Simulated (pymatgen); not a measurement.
# X-ray and neutron powder patterns of TiNi

TiNi in the triclinic space group P1̄, with a = 2.800 Å, b = 4.171 Å, c = 4.671 Å, α = 90.1°, β = 95.6° and γ = 90.0° (computed by DFT). The two patterns below are simulations from the same structure, for Cu Kα radiation (1.5418 Å) and neutrons of 1.622 Å (without magnetic scattering). The axis Q = 4π sin θ/λ doesn’t depend on the wavelength, so lines of the same planes stand at the same place.

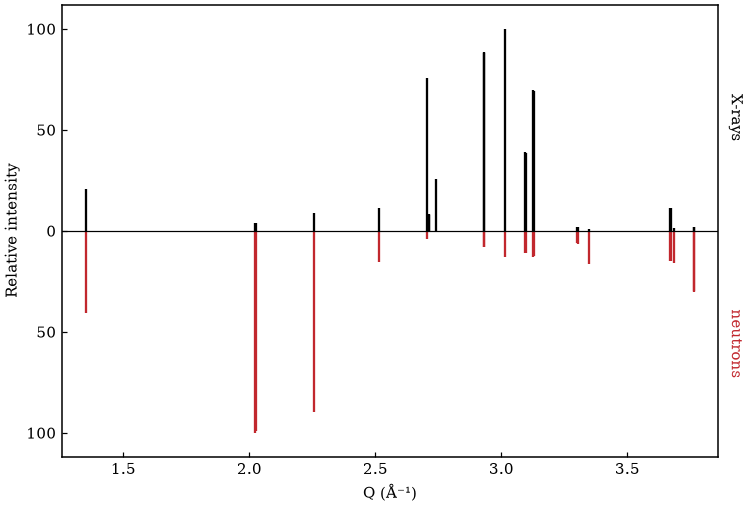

In the range that both cover, (020) (d = 2.086 Å) is the strongest line with X-rays and (011̄) (d = 3.108 Å) with neutrons. (011̄) goes from 4 % with X-rays to 100 % with neutrons. (020) goes from 100 % with X-rays to 13 % with neutrons. X-rays scatter from electrons, so Ni with 28 of them outweighs Ti with 22, and the atoms' scattering falls off towards high Q. Neutrons scatter from nuclei, without such a fall-off, and with scattering lengths that have nothing to do with the number of electrons: 10.3 fm for Ni and −3.4 fm for Ti. The negative sign of Ti means a phase opposite to that of the other nuclei. The X-ray pattern was computed with a B factor of 0.4 Å², the neutron pattern with B factors of 1.3 to 1.6 Å². Both patterns are scaled to their strongest line in the range shown; lines under about 0.5 % are missing. Whether TiNi takes this structure at room conditions isn't tested here.

Run times and hardware (pymatgen, TiNi), all on 1 thread of Arm Neoverse N1, shared host:

| run | wall time |
| --- | --- |
| X-ray powder pattern | 2.2 s |
| neutron powder pattern | 2.2 s |
